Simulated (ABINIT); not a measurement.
# Run report: CuTe, phonon calculation (part 1 of 3)

The run: phonon calculation of CuTe (Pmmn, 4 atoms in the cell). Method and program: Kohn-Sham DFT of a periodic cell, LDA, HGH LDA, no spin polarisation (ABINIT 10.8.3).

The structure derives from an entry of the Crystallography Open Database.

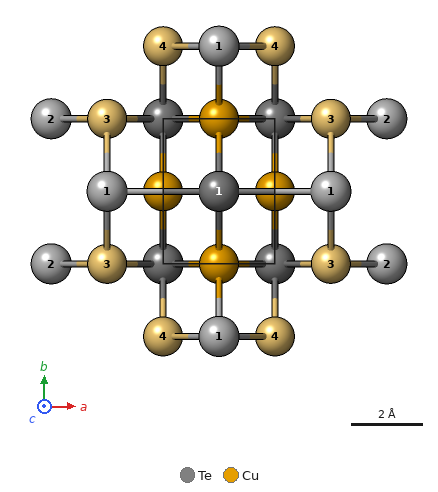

The structure as given in the input (ball-and-stick view of the cell of the calculation, along the c axis; neighbours outside the cell are drawn fainter; atoms are numbered from 1 in the order of the input). An atom can appear more than once, as a periodic image.

Input file:
```
# Datasets
ndtset 2

# Pseudopotentials
pp_dirpath "./"
pseudos "Te.hgh, Cu.hgh"

# Structure
acell 3*1.0 Angstrom
rprim
     3.1550000000     0.0000000000     0.0000000000
     0.0000000000     4.0920000000     0.0000000000
     0.0000000000     0.0000000000     6.9560000000
ntypat 2
znucl 52 29
natom 4
typat 1 1 2 2
chkprim 0
chksymtnons 0
tolsym 1.0e-6
xred
            1/2            1/2   0.7787000000
            0.0            0.0   0.2213000000
            1/2            0.0   0.5473000000
            0.0            1/2   0.4527000000

# Plane-wave basis
ecut 18.0

# k points
ngkpt 6 6 4
nshiftk 1
shiftk 0.5 0.5 0.5

# Exchange and correlation
ixc 7

# Bands and occupations
nband 15
occopt 3
tsmear 0.05 eV

# SCF cycle
nstep 80

# Output
prteig 0
prtebands 0
prtwf 0
prtden 0
prtpot 0

# Dataset 1: ground state
kptopt1 1
tolvrs1 1.0e-15
prtwf1 1
tolwfr1 1.0e-14
nbdbuf1 4
nline1 6

# Dataset 2: response at q = 0 to atomic displacements
rfphon2 1
rfatpol2 1 4
rfdir2 1 1 1
getwfk2 1
kptopt2 2
nqpt2 1
qpt2 0.0 0.0 0.0
tolvrs2 1.0e-8
```

File mrgddb.in:
```
merged_DDB
CuTe
2
runo_DS1_DDB
runo_DS2_DDB
```

File anaddb.abi:
```
ddb_filepath "merged_DDB"
output_file "anaddb.abo"
outdata_prefix "ana"
asr 1
chneut 0
dipdip 0
dieflag 0
enunit 0
eivec 0
nph1l 1
qph1l 0.0 0.0 0.0 1.0
```

Hardware: 1 thread of Arm Neoverse V2, 24 GiB of memory available, shared host.

Run as:
```bash
abinit run.abi > log 2>&1
mrgddb < mrgddb.in > mrgddb.log 2>&1
anaddb anaddb.abi > anaddb.log 2>&1
```

What the program printed:
```
.Version 10.8.3 of ABINIT
 DATASET    1 : space group Pm m n (# 59); Bravais oP (primitive ortho.)
================================================================================
 Values of the parameters that define the memory need for DATASET  1.
     intxc =       0    ionmov =       0      iscf =       7    lmnmax =       6
     lnmax =       6     mgfft =      54  mpssoang =       3    mqgrid =    3001
     natom =       4  nloc_mem =       1    nspden =       1   nspinor =       1
    nsppol =       1      nsym =       8    n1xccc =       0    ntypat =       2
    occopt =       3   xclevel =       1
       mpw =        2231          nfft =       38880          nkpt =          18
================================================================================
================================================================================

 DATASET    2 : space group Pm m n (# 59); Bravais oP (primitive ortho.)
================================================================================
 Values of the parameters that define the memory need for DATASET  2 (RF).
     intxc =       0      iscf =       7    lmnmax =       6     lnmax =       6
     mgfft =      54  mpssoang =       3    mqgrid =    3001     natom =       4
  nloc_mem =       1    nspden =       1   nspinor =       1    nsppol =       1
      nsym =       8    n1xccc =       0    ntypat =       2    occopt =       3
   xclevel =       1
      nfft =       38880          nkpt =          72
================================================================================
================================================================================

--------------------------------------------------------------------------------
------------- Echo of variables that govern the present computation ------------
--------------------------------------------------------------------------------
 -outvars: echo values of preprocessed input variables --------
            acell      1.8897261259E+00  1.8897261259E+00  1.8897261259E+00 Bohr
              amu      1.27600000E+02  6.35460000E+01
          chkprim           0
      chksymtnons           0
             ecut      1.80000000E+01 Hartree
           getwfk1          0
           getwfk2          1
              ixc           7
           jdtset        1    2
                       outvar_i_n : Printing only first  50 k-points.
           kptopt1          1
           kptopt2          2
         kptrlatt        6    0    0      0    6    0      0    0    4
          kptrlen      3.57725156E+01
            natom           4
            nband1         15
            nband2         15
           nbdbuf1          4
           nbdbuf2          2
           ndtset           2
            ngfft          24      30      54
             nkpt1         18
             nkpt2         72
            nline1          6
            nline2          4
             nqpt1          0
             nqpt2          1
            nstep          80
             nsym           8
           ntypat           2
                       prtocc : prtvol=0, do not print more k-points.
           occopt           3
        optdriver1          0
        optdriver2          1
           prtden           0
        prtebands           0
           prteig           0
            prtwf1          1
            prtwf2          0
           rfphon1          0
           rfphon2          1
            rprim      3.1550000000E+00  0.0000000000E+00  0.0000000000E+00
                       0.0000000000E+00  4.0920000000E+00  0.0000000000E+00
                       0.0000000000E+00  0.0000000000E+00  6.9560000000E+00
           shiftk      5.00000000E-01  5.00000000E-01  5.00000000E-01
          spgroup          59
           tolsym      1.00000000E-06
           tolvrs1     1.00000000E-15
           tolvrs2     1.00000000E-08
           tolwfr1     1.00000000E-14
           tolwfr2     0.00000000E+00
           tsmear      1.83746611E-03 Hartree
            typat      1  1  2  2
                       outvars : Printing only first  50 k-points.
           xangst      1.5775000000E+00  2.0460000000E+00  5.4166372000E+00
                       0.0000000000E+00  0.0000000000E+00  1.5393628000E+00
                       1.5775000000E+00  0.0000000000E+00  3.8070188000E+00
                       0.0000000000E+00  2.0460000000E+00  3.1489812000E+00
            xcart      2.9810429636E+00  3.8663796536E+00  1.0235960831E+01
                       0.0000000000E+00  0.0000000000E+00  2.9089741004E+00
                       2.9810429636E+00  0.0000000000E+00  7.1942228882E+00
                       0.0000000000E+00  3.8663796536E+00  5.9507120436E+00
             xred      5.0000000000E-01  5.0000000000E-01  7.7870000000E-01
                       0.0000000000E+00  0.0000000000E+00  2.2130000000E-01
                       5.0000000000E-01  0.0000000000E+00  5.4730000000E-01
                       0.0000000000E+00  5.0000000000E-01  4.5270000000E-01
            znucl       52.00000   29.00000

================================================================================

 chkinp: Checking input parameters for consistency, jdtset=   1.

 chkinp: Checking input parameters for consistency, jdtset=   2.

================================================================================
== DATASET  1 ==================================================================

--- !DatasetInfo
iteration_state: {dtset: 1, }
dimensions: {natom: 4, nkpt: 18, mband: 15, nsppol: 1, nspinor: 1, nspden: 1, mpw: 2231, }
cutoff_energies: {ecut:  18.0, pawecutdg:  -1.0, }
electrons: {nelect:   1.40000000E+01, charge:   0.00000000E+00, occopt:   3.00000000E+00, tsmear:   1.83746611E-03, }
meta: {optdriver: 0, ionmov: 0, optcell: 0, iscf: 7, paral_kgb: 0, }
...

 Exchange-correlation functional for the present dataset will be:
  LDA: Perdew-Wang 92 LSD fit to Ceperley-Alder data - ixc=7
  J.P.Perdew and Y.Wang, PRB 45, 13244 (1992)

 Real(R)+Recip(G) space primitive vectors, cartesian coordinates (Bohr,Bohr^-1):
 R(1)=  5.9620859  0.0000000  0.0000000  G(1)=  0.1677265  0.0000000  0.0000000
 R(2)=  0.0000000  7.7327593  0.0000000  G(2)=  0.0000000  0.1293199  0.0000000
 R(3)=  0.0000000  0.0000000 13.1449349  G(3)=  0.0000000  0.0000000  0.0760749
 Unit cell volume ucvol=  6.0602587E+02 bohr^3
 Angles (23,13,12)=  9.00000000E+01  9.00000000E+01  9.00000000E+01 degrees

 getcut: wavevector=  0.0000  0.0000  0.0000  ngfft=  24  30  54
         ecut(hartree)=     18.000   => boxcut(ratio)=   2.03135

--- Pseudopotential description ------------------------------------------------
- pspini: atom type   1  psp file is ./Te.hgh
  52.00000   6.00000     10605                znucl, zion, pspdat
    3    1    2    0      2001   0.00000      pspcod,pspxc,lmax,lloc,mmax,r2well

 pspatm : COMMENT -
  the projectors are not normalized,
  so that the KB energies are not consistent with
  definition in PRB44, 8503 (1991).
  However, this does not influence the results obtained hereafter.

- pspini: atom type   2  psp file is ./Cu.hgh
  29.00000   1.00000     10605                znucl, zion, pspdat
    3    1    2    0      2001   0.00000      pspcod,pspxc,lmax,lloc,mmax,r2well

 pspatm : COMMENT -
  the projectors are not normalized,
  so that the KB energies are not consistent with
  definition in PRB44, 8503 (1991).
  However, this does not influence the results obtained hereafter.

   1.19515925E+03                                ecore*ucvol(ha*bohr**3)
--------------------------------------------------------------------------------

================================================================================

--- !BeginCycle
iteration_state: {dtset: 1, }
solver: {iscf: 7, nstep: 80, nline: 6, wfoptalg: 0, }
tolerances: {tolwfr: 1.00E-14, tolvrs: 1.00E-15, }
...

     iter   Etot(hartree)      deltaE(h)  residm     vres2
 ETOT  1  -17.438498879535    -1.744E+01 6.143E-03 1.880E+03
 ETOT  2  -17.685854562929    -2.474E-01 4.942E-06 1.647E+01
 ETOT  3  -17.687314861648    -1.460E-03 1.889E-05 4.391E+00
 ETOT  4  -17.687778269248    -4.634E-04 8.471E-06 1.631E-02
 ETOT  5  -17.687779990756    -1.722E-06 4.067E-08 7.288E-05
 ETOT  6  -17.687779998932    -8.176E-09 4.992E-10 2.081E-06
 ETOT  7  -17.687779999201    -2.692E-10 6.325E-12 9.887E-09
 ETOT  8  -17.687779999203    -1.673E-12 4.745E-14 1.710E-10
 ETOT  9  -17.687779999203     1.528E-13 9.809E-15 3.566E-12
 ETOT 10  -17.687779999203    -3.197E-14 9.769E-15 2.027E-13
 ETOT 11  -17.687779999203    -1.208E-13 9.794E-15 6.011E-15
 ETOT 12  -17.687779999203    -4.263E-14 9.794E-15 1.021E-16

 At SCF step   12  max residual=  9.79E-15 < tolwfr=  1.00E-14 AND vres2   =  1.02E-16 < tolvrs=  1.00E-15 =>converged.

 Cartesian components of stress tensor (hartree/bohr^3)
  sigma(1 1)=  8.64806416E-04  sigma(3 2)=  0.00000000E+00
  sigma(2 2)=  1.46006723E-03  sigma(3 1)=  0.00000000E+00
  sigma(3 3)=  1.61253019E-03  sigma(2 1)=  0.00000000E+00

--- !ResultsGS
iteration_state: {dtset: 1, }
comment   : Summary of ground state results
lattice_vectors:
- [  5.9620859,   0.0000000,   0.0000000, ]
- [  0.0000000,   7.7327593,   0.0000000, ]
- [  0.0000000,   0.0000000,  13.1449349, ]
lattice_lengths: [   5.96209,    7.73276,   13.14493, ]
lattice_angles: [ 90.000,  90.000,  90.000, ] # degrees, (23, 13, 12)
lattice_volume:   6.0602587E+02
convergence: {deltae: -4.263E-14, res2:  1.021E-16, residm:  9.794E-15, diffor: null, }
etotal    :  -1.76877800E+01
entropy   :   0.00000000E+00
fermie    :  -4.20085505E-02
cartesian_stress_tensor: # hartree/bohr^3
- [  8.64806416E-04,   0.00000000E+00,   0.00000000E+00, ]
- [  0.00000000E+00,   1.46006723E-03,   0.00000000E+00, ]
- [  0.00000000E+00,   0.00000000E+00,   1.61253019E-03, ]
pressure_GPa:  -3.8614E+01
xred      :
- [  5.0000E-01,   5.0000E-01,   7.7870E-01, Te]
- [  0.0000E+00,   0.0000E+00,   2.2130E-01, Te]
- [  5.0000E-01,   0.0000E+00,   5.4730E-01, Cu]
- [  0.0000E+00,   5.0000E-01,   4.5270E-01, Cu]
cartesian_forces: # hartree/bohr
- [ -0.00000000E+00,  -0.00000000E+00,  -1.28901689E-01, ]
- [ -0.00000000E+00,  -0.00000000E+00,   1.28901689E-01, ]
- [ -0.00000000E+00,  -0.00000000E+00,  -1.98295202E-02, ]
- [ -0.00000000E+00,  -0.00000000E+00,   1.98295202E-02, ]
force_length_stats: {min:   1.98295202E-02, max:   1.28901689E-01, mean:   7.43656045E-02, }
...

 Integrated electronic density in atomic spheres:
 ------------------------------------------------
 Atom  Sphere_radius  Integrated_density
    1        2.00000          2.06213517
    2        2.00000          2.06213517
    3        2.00000          0.38243208
    4        2.00000          0.38243208
================================================================================

 ----iterations are completed or convergence reached----

 Mean square residual over all n,k,spin=   23.657E-16; max=  97.936E-16
 reduced coordinates (array xred) for    4 atoms
       0.500000000000      0.500000000000      0.778700000000
       0.000000000000      0.000000000000      0.221300000000
       0.500000000000      0.000000000000      0.547300000000
       0.000000000000      0.500000000000      0.452700000000
 rms dE/dt=  6.9987E-01; max dE/dt=  1.6944E+00; dE/dt below (all hartree)
    1       0.000000000000      0.000000000000      1.694404311185
    2       0.000000000000      0.000000000000     -1.694404311185
    3       0.000000000000      0.000000000000      0.260657752308
    4       0.000000000000      0.000000000000     -0.260657752308

 cartesian coordinates (angstrom) at end:
    1      1.57750000000000     2.04600000000000     5.41663720000000
    2      0.00000000000000     0.00000000000000     1.53936280000000
    3      1.57750000000000     0.00000000000000     3.80701880000000
    4      0.00000000000000     2.04600000000000     3.14898120000000

 cartesian forces (hartree/bohr) at end:
    1     -0.00000000000000    -0.00000000000000    -0.12890168874738
    2     -0.00000000000000    -0.00000000000000     0.12890168874738
    3     -0.00000000000000    -0.00000000000000    -0.01982952016573
    4     -0.00000000000000    -0.00000000000000     0.01982952016573
 frms,max,avg= 5.3242926E-02 1.2890169E-01   0.000E+00  0.000E+00  0.000E+00 h/b

 cartesian forces (eV/Angstrom) at end:
    1     -0.00000000000000    -0.00000000000000    -6.62839134107540
    2     -0.00000000000000    -0.00000000000000     6.62839134107540
    3     -0.00000000000000    -0.00000000000000    -1.01967492467669
    4     -0.00000000000000    -0.00000000000000     1.01967492467669
 frms,max,avg= 2.7378614E+00 6.6283913E+00   0.000E+00  0.000E+00  0.000E+00 e/A
 length scales=  1.889726125908  1.889726125908  1.889726125908 bohr
              =  1.000000000000  1.000000000000  1.000000000000 angstroms
 Fermi (or HOMO) energy (hartree) =  -0.04201   Average Vxc (hartree)=  -0.30775
 Eigenvalues (hartree) for nkpt=  18  k points:
 kpt#   1, nband= 15, wtk=  0.05556, kpt=  0.0833  0.0833  0.1250 (reduced coord)
  -0.46359   -0.44083   -0.21661   -0.10266   -0.07453   -0.05100    0.04919    0.07828
   0.09115    0.09950    0.16097    0.19709    0.29074    0.32558    0.33895
      occupation numbers for kpt#   1
   2.00000    2.00000    2.00000    2.00000    2.00000    1.98516    0.00000    0.00000
   0.00000    0.00000    0.00000    0.00000    0.00000    0.00000    0.00000
 prteigrs : prtvol=0 or 1, do not print more k-points.

--- !EnergyTerms
iteration_state     : {dtset: 1, }
comment             : Components of total free energy in Hartree
kinetic             :  5.25486634461429E+00
hartree             :  1.19179053405206E+00
xc                  : -3.99986720045700E+00
Ewald energy        : -1.68373300999350E+01
psp_core            :  1.97212579112969E+00
local_psp           : -4.90057172067464E+00
non_local_psp       : -3.68399084804071E-01
internal            : -1.76873854360747E+01
'-kT*entropy'       : -3.94563128317110E-04
total_energy        : -1.76877799992030E+01
total_energy_eV     : -4.81309013392250E+02
band_energy         : -2.84688126284220E+00
...

 Cartesian components of stress tensor (hartree/bohr^3)
  sigma(1 1)=  8.64806416E-04  sigma(3 2)=  0.00000000E+00
  sigma(2 2)=  1.46006723E-03  sigma(3 1)=  0.00000000E+00
  sigma(3 3)=  1.61253019E-03  sigma(2 1)=  0.00000000E+00

-Cartesian components of stress tensor (GPa)         [Pressure= -3.8614E+01 GPa]
- sigma(1 1)=  2.54434832E+01  sigma(3 2)=  0.00000000E+00
- sigma(2 2)=  4.29566610E+01  sigma(3 1)=  0.00000000E+00
- sigma(3 3)=  4.74422761E+01  sigma(2 1)=  0.00000000E+00

================================================================================
== DATASET  2 ==================================================================

--- !DatasetInfo
iteration_state: {dtset: 2, }
dimensions: {natom: 4, nkpt: 72, mband: 15, nsppol: 1, nspinor: 1, nspden: 1, mpw: 2231, }
cutoff_energies: {ecut:  18.0, pawecutdg:  -1.0, }
electrons: {nelect:   1.40000000E+01, charge:   0.00000000E+00, occopt:   3.00000000E+00, tsmear:   1.83746611E-03, }
meta: {optdriver: 1, rfphon: 1, }
...

 mkfilename : getwfk/=0, take file _WFK from output of DATASET   1.

 Exchange-correlation functional for the present dataset will be:
  LDA: Perdew-Wang 92 LSD fit to Ceperley-Alder data - ixc=7
  J.P.Perdew and Y.Wang, PRB 45, 13244 (1992)

 Real(R)+Recip(G) space primitive vectors, cartesian coordinates (Bohr,Bohr^-1):
 R(1)=  5.9620859  0.0000000  0.0000000  G(1)=  0.1677265  0.0000000  0.0000000
 R(2)=  0.0000000  7.7327593  0.0000000  G(2)=  0.0000000  0.1293199  0.0000000
 R(3)=  0.0000000  0.0000000 13.1449349  G(3)=  0.0000000  0.0000000  0.0760749
 Unit cell volume ucvol=  6.0602587E+02 bohr^3
 Angles (23,13,12)=  9.00000000E+01  9.00000000E+01  9.00000000E+01 degrees
 setup1 : take into account q-point for computing boxcut.

 getcut: wavevector=  0.0000  0.0000  0.0000  ngfft=  24  30  54
         ecut(hartree)=     18.000   => boxcut(ratio)=   2.03135
--------------------------------------------------------------------------------

 ==>  initialize data related to q vector <==

 The list of irreducible perturbations for this q vector is:
    1)    idir= 1    ipert=   1
    2)    idir= 2    ipert=   1
    3)    idir= 3    ipert=   1
    4)    idir= 1    ipert=   3
    5)    idir= 2    ipert=   3
    6)    idir= 3    ipert=   3

================================================================================

 The perturbation idir=   1  ipert=   2 is
 symmetric of a previously calculated perturbation.
 So, its SCF calculation is not needed.

 The perturbation idir=   2  ipert=   2 is
 symmetric of a previously calculated perturbation.
 So, its SCF calculation is not needed.

 The perturbation idir=   3  ipert=   2 is
 symmetric of a previously calculated perturbation.
 So, its SCF calculation is not needed.
```
